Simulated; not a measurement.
# CF₆Si: single points with varied inputs

How do the results and run time of CF₆Si respond when the settings are drawn wide?

The runs use an electronic-structure code, Gaussian basis; the settings change from run to run.

**1. The geometry**

An earlier PBE0-D4 in a triple-zeta def2 set relaxation fixed the geometry.

8 atoms, charge 0, spin multiplicity 1.

Atoms are counted from 1 here; the program's logs count them from 0.

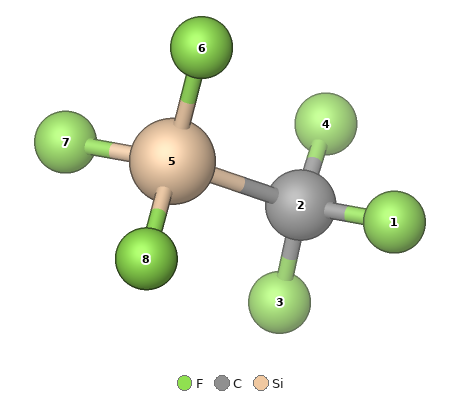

The structure; fluorine green, carbon grey, silicon light orange; atoms are numbered from 1 in the order of the file.

**2. PBEsol/cc-pVDZ**

Set apart from the defaults: charge +1, multiplicity 2, atoms shaken by 0.15 Å, high accuracy.

The input, in.yaml:

```yaml
crystal:
  periodic: [false, false, false]
  atoms:
    - {symbol: F, position_ang: [-2.197085, -0.211571, 0.065240]}
    - {symbol: C, position_ang: [-0.604884, -0.151857, 0.436594]}
    - {symbol: F, position_ang: [-0.681462, -1.275676, 1.095878]}
    - {symbol: F, position_ang: [-0.320396, 0.861565, 1.809504]}
    - {symbol: Si, position_ang: [1.120468, 0.377092, -0.482140]}
    - {symbol: F, position_ang: [0.601774, 1.683164, -1.332688]}
    - {symbol: F, position_ang: [2.123471, 0.014294, -0.032537]}
    - {symbol: F, position_ang: [0.701896, -0.891718, -1.876814]}
basis:
  gaussian: {orbitals: cc-pVDZ}
total_charge: 1
magnetization: {spin_polarized: true, initial_magnetization: 1}
hamiltonian: {xc: {name: PBEsol}}
accuracy: high
output: {forces: true}
```

On the command line:

```console
dft run in.yaml --threads 4 --pin off --events-out ev --progress --plain --max-ram 11315MiB
```

Standard output (excerpt; [...] marks lines left out):

```text
Functional definition: PBEsol
  name "PBEsol"
  cite "Perdew et al., Phys. Rev. Lett. 100, 136406 (2008) doi:10.1103/PhysRevLett.100.136406"
  cite "Perdew, Burke & Ernzerhof, Phys. Rev. Lett. 77, 3865 (1996) doi:10.1103/PhysRevLett.77.3865"
  parent pbesol
[...]
2511 factors; integrals over basis functions are off by at most 3.2e-9 eV
[...]
mean field -25108.96683323 eV, -922.7375116522 hartree, gradient 2.3e-8 eV, S^2 0.754577; 10 other end points of the search recorded, 0 dependent functions left out
[...]
reference -25108.96683598 eV, -922.7375117533 hartree; 37, 36 occupied and 79, 80 virtual orbitals, 2511 factors
Total energy: -25108.96683598 eV, -922.7375117533 hartree
Atom 0 at    -2.197085    -0.211571     0.065240 Å, force     4.643065     1.923038    -0.188391 eV/Å
Atom 1 at    -0.604884    -0.151857     0.436594 Å, force    -5.668944    -1.635699     4.481770 eV/Å
Atom 2 at    -0.681462    -1.275676     1.095878 Å, force     1.954561     0.496371    -1.029611 eV/Å
Atom 3 at    -0.320396     0.861565     1.809504 Å, force    -0.139298    -1.181634    -3.496017 eV/Å
Atom 4 at     1.120468     0.377092    -0.482140 Å, force   -57.646891    18.269897   -29.245106 eV/Å
Atom 5 at     0.601774     1.683164    -1.332688 Å, force     1.019420    -0.720691     1.356912 eV/Å
Atom 6 at     2.123471     0.014294    -0.032537 Å, force    55.302939   -19.166974    25.351205 eV/Å
Atom 7 at     0.701896    -0.891718    -1.876814 Å, force     0.535147     2.015693     2.769238 eV/Å
Dipole moment:     0.593327     0.038875     0.149003 e Å
```

Run time: 5.5 s. Hardware: 4 threads of AMD EPYC 9R45, shared host; peak memory 0.47 GiB.

Largest force 67.173 eV/Å, ⟨S²⟩ 0.755.

**3. BLYP/def2-mTZVPP**

Set apart from the defaults: a grid of angular degree 47, relativity set to scalar.

The input, in.yaml:

```yaml
crystal:
  periodic: [false, false, false]
  atoms:
    - {symbol: F, position_ang: [-1.881745, -0.051592, 0.283420]}
    - {symbol: C, position_ang: [-0.617956, -0.211836, 0.698352]}
    - {symbol: F, position_ang: [-0.485510, -1.478135, 1.115444]}
    - {symbol: F, position_ang: [-0.435176, 0.585800, 1.759204]}
    - {symbol: Si, position_ang: [0.626291, 0.192765, -0.695895]}
    - {symbol: F, position_ang: [0.428316, 1.677901, -1.149117]}
    - {symbol: F, position_ang: [2.083710, -0.005529, -0.160309]}
    - {symbol: F, position_ang: [0.374170, -0.766473, -1.906899]}
basis:
  gaussian: {orbitals: def2-mTZVPP, final_grid: {core_spheres: 20, valence_spheres: 16, degree: 47}}
hamiltonian: {xc: {name: BLYP}, pseudopotentials: {relativity: scalar}}
output: {forces: true}
```

The command is unchanged.

Standard output (excerpt; [...] marks lines left out):

```text
Functional definition: BLYP
  name "BLYP"
  cite "Becke, Phys. Rev. A 38, 3098 (1988) doi:10.1103/PhysRevA.38.3098"
  cite "Lee, Yang & Parr, Phys. Rev. B 37, 785 (1988) doi:10.1103/PhysRevB.37.785"
[...]
1340 factors; their error is unknown
[...]
mean field -25256.03154301 eV, -928.1420400526 hartree, gradient 4.3e-5 eV, S^2 0.000000; 0 other end points of the search recorded, 0 dependent functions left out
[...]
reference -25256.03183214 eV, -928.1420506780 hartree; 37, 37 occupied and 153, 153 virtual orbitals, 1340 factors
Total energy: -25256.03183214 eV, -928.1420506780 hartree
Relativity: scalar
Atom 0 at    -1.881745    -0.051592     0.283420 Å, force    -1.407762     0.190249    -0.500708 eV/Å
Atom 1 at    -0.617956    -0.211836     0.698352 Å, force     0.701355     0.228049    -0.785752 eV/Å
Atom 2 at    -0.485510    -1.478135     1.115444 Å, force     0.176943    -1.428333     0.443748 eV/Å
Atom 3 at    -0.435176     0.585800     1.759204 Å, force     0.233740     0.913821     1.174052 eV/Å
Atom 4 at     0.626291     0.192765    -0.695895 Å, force    -0.514042    -0.167074     0.576251 eV/Å
Atom 5 at     0.428316     1.677901    -1.149117 Å, force    -0.138902     1.142058    -0.361476 eV/Å
Atom 6 at     2.083710    -0.005529    -0.160309 Å, force     1.129272    -0.148064     0.395973 eV/Å
Atom 7 at     0.374170    -0.766473    -1.906899 Å, force    -0.180605    -0.730707    -0.942087 eV/Å
Dipole moment:     0.061524     0.019987    -0.068999 e Å
```

Wall time 1.2 s (4 threads of AMD EPYC 9R45, shared host); peak memory 0.3 GiB.

Largest force 1.506 eV/Å, dipole 0.45 D.

**4. CCSD/6-31++G****

This run has charge +1, multiplicity 2, atoms shaken by 0.08 Å, the search for lower states set to full.

The input, in.yaml:

```yaml
crystal:
  periodic: [false, false, false]
  atoms:
    - {symbol: F, position_ang: [-1.793783, 0.098898, 0.343801]}
    - {symbol: C, position_ang: [-0.655934, -0.233995, 0.786643]}
    - {symbol: F, position_ang: [-0.428129, -1.577627, 1.120888]}
    - {symbol: F, position_ang: [-0.570919, 0.548871, 1.897666]}
    - {symbol: Si, position_ang: [0.633323, 0.142576, -0.665115]}
    - {symbol: F, position_ang: [0.439449, 1.529139, -1.252955]}
    - {symbol: F, position_ang: [1.953858, 0.002655, -0.211326]}
    - {symbol: F, position_ang: [0.358303, -0.771952, -1.925375]}
basis:
  gaussian: {orbitals: "6-31++G**"}
total_charge: 1
magnetization: {spin_polarized: true, initial_magnetization: 1}
hamiltonian: {xc: {name: HF}}
correlation: {method: ccsd}
scf: {lower_state_search: full}
```

The command is unchanged.

Standard output (excerpt; [...] marks lines left out):

```text
Functional definition: HF
  name "HF"
  cite "Fock, Z. Phys. 61, 126 (1930) doi:10.1007/BF01340294"
  parent pbe
[...]
1263 factors; integrals over basis functions are off by at most 1.0e-3 eV
[...]
mean field -25119.13002628 eV, -923.1110021081 hartree, gradient 2.4e-6 eV, S^2 0.769153; 6 other end points of the search recorded, 0 dependent functions left out
12 core orbitals not correlated: weight in the atoms' cores, before any rotation towards them, 1.000 or more for the frozen orbitals, at most 0.000 for the correlated occupied ones
reference -25119.13002628 eV, -923.1110021081 hartree; 25, 24 occupied and 119, 120 virtual orbitals, 1263 factors
second order -34.21623043 eV of doubles, -0.00000000 eV of singles
cycle   1  -33.14082320 eV  change     1.1e0 eV  update   1.8e-1
[...]
cycle  14  -34.33412289 eV  change   -1.5e-5 eV  update   2.3e-5
Total energy: -25153.46414917 eV, -924.3727578518 hartree
```

Run time: 42 s. Hardware: 4 threads of AMD EPYC 9R45, shared host; peak memory 4.3 GiB.

⟨S²⟩ 0.769, T1 0.020.

**5. B2GP-PLYP/def2-SVPD**

The input, in.yaml:

```yaml
crystal:
  periodic: [false, false, false]
  atoms:
    - {symbol: F, position_ang: [-1.881745, -0.051592, 0.283420]}
    - {symbol: C, position_ang: [-0.617956, -0.211836, 0.698352]}
    - {symbol: F, position_ang: [-0.485510, -1.478135, 1.115444]}
    - {symbol: F, position_ang: [-0.435176, 0.585800, 1.759204]}
    - {symbol: Si, position_ang: [0.626291, 0.192765, -0.695895]}
    - {symbol: F, position_ang: [0.428316, 1.677901, -1.149117]}
    - {symbol: F, position_ang: [2.083710, -0.005529, -0.160309]}
    - {symbol: F, position_ang: [0.374170, -0.766473, -1.906899]}
basis:
  gaussian: {orbitals: def2-SVPD}
hamiltonian: {xc: {name: B2GP-PLYP}}
output: {forces: true}
```

Launched as before.

Standard output (excerpt; [...] marks lines left out):

```text
Functional definition: B2GP-PLYP
  name "B2GP-PLYP"
  cite "Karton, Tarnopolsky, Lamère, Schatz & Martin, J. Phys. Chem. A 112, 12868 (2008) doi:10.1021/jp801805p"
  cite "Becke, Phys. Rev. A 38, 3098 (1988) doi:10.1103/PhysRevA.38.3098"
  cite "Lee, Yang & Parr, Phys. Rev. B 37, 785 (1988) doi:10.1103/PhysRevB.37.785"
[...]
1758 factors; integrals over basis functions are off by at most 9.8e-4 eV
[...]
mean field -25170.18842056 eV, -924.9873634891 hartree, gradient 8.0e-6 eV, S^2 0.000000; 0 other end points of the search recorded, 0 dependent functions left out
12 core orbitals not correlated: weight in the atoms' cores, before any rotation towards them, 1.000 or more for the frozen orbitals, at most 0.000 for the correlated occupied ones
reference -25170.18856353 eV, -924.9873687431 hartree; 25, 25 occupied and 145, 145 virtual orbitals, 1758 factors
second order -42.96879450 eV of doubles, -0.00000000 eV of singles
[...]
Total energy: -25185.65732955 eV, -925.5558354092 hartree
Atom 0 at    -1.881745    -0.051592     0.283420 Å, force    -0.204919     0.031367    -0.085286 eV/Å
Atom 1 at    -0.617956    -0.211836     0.698352 Å, force     0.100031     0.032588    -0.111878 eV/Å
Atom 2 at    -0.485510    -1.478135     1.115444 Å, force     0.035249    -0.213576     0.057960 eV/Å
Atom 3 at    -0.435176     0.585800     1.759204 Å, force     0.043601     0.141129     0.168340 eV/Å
Atom 4 at     0.626291     0.192765    -0.695895 Å, force    -0.856182    -0.278429     0.959652 eV/Å
Atom 5 at     0.428316     1.677901    -1.149117 Å, force    -0.199531     1.368429    -0.400768 eV/Å
Atom 6 at     2.083710    -0.005529    -0.160309 Å, force     1.331564    -0.188993     0.513725 eV/Å
Atom 7 at     0.374170    -0.766473    -1.906899 Å, force    -0.249813    -0.892514    -1.101744 eV/Å
Dipole moment:     0.079073     0.025691    -0.088673 e Å
```

It took 4 s on 4 threads of AMD EPYC 9R45, shared host; peak memory 0.73 GiB.

Largest force 1.440 eV/Å, dipole 0.58 D.

**6. wPBEh/aug-cc-pVDZ**

Options: density fitting with cc-pVTZ-jkfit, a grid of angular degree 47, high accuracy.

in.yaml: that of step 5 with these lines changed.

```diff
@@ -12,4 +12,4 @@
 basis:
-  gaussian: {orbitals: def2-SVPD}
-hamiltonian: {xc: {name: B2GP-PLYP}}
-output: {forces: true}
+  gaussian: {orbitals: aug-cc-pVDZ, fitting: {mean_field: cc-pVTZ-jkfit}, final_grid: {core_spheres: 20, valence_spheres: 16, degree: 47}}
+hamiltonian: {xc: {name: wPBEh}}
+accuracy: high
```

Same command.

Standard output (excerpt; [...] marks lines left out):

```text
Functional definition: wPBEh
  name "wPBEh"
  cite "Heyd, Scuseria & Ernzerhof, J. Chem. Phys. 118, 8207 (2003) doi:10.1063/1.1564060"
  cite "Krukau, Vydrov, Izmaylov & Scuseria, J. Chem. Phys. 125, 224106 (2006) doi:10.1063/1.2404663"
  cite "Heyd & Scuseria, J. Chem. Phys. 120, 7274 (2004) doi:10.1063/1.1668634"
  cite "Ernzerhof & Perdew, J. Chem. Phys. 109, 3313 (1998) doi:10.1063/1.476928"
  cite "Perdew, Burke & Ernzerhof, Phys. Rev. Lett. 77, 3865 (1996) doi:10.1103/PhysRevLett.77.3865"
  parent pbe
[...]
674 factors; integrals over basis functions are off by at most 2.4e-1 eV
674 factors; integrals over basis functions are off by at most 1.6e-6 eV
[...]
mean field -25204.91372892 eV, -926.2634950336 hartree, gradient 3.4e-8 eV, S^2 0.000000; 0 other end points of the search recorded, 0 dependent functions left out
reference -25204.91373545 eV, -926.2634952736 hartree; 37, 37 occupied and 151, 151 virtual orbitals, 674 factors
Total energy: -25204.91373545 eV, -926.2634952736 hartree
```

It took 1.6 s on 4 threads of AMD EPYC 9R45, shared host; peak memory 0.66 GiB.

(Continued in part 2 of 2.)
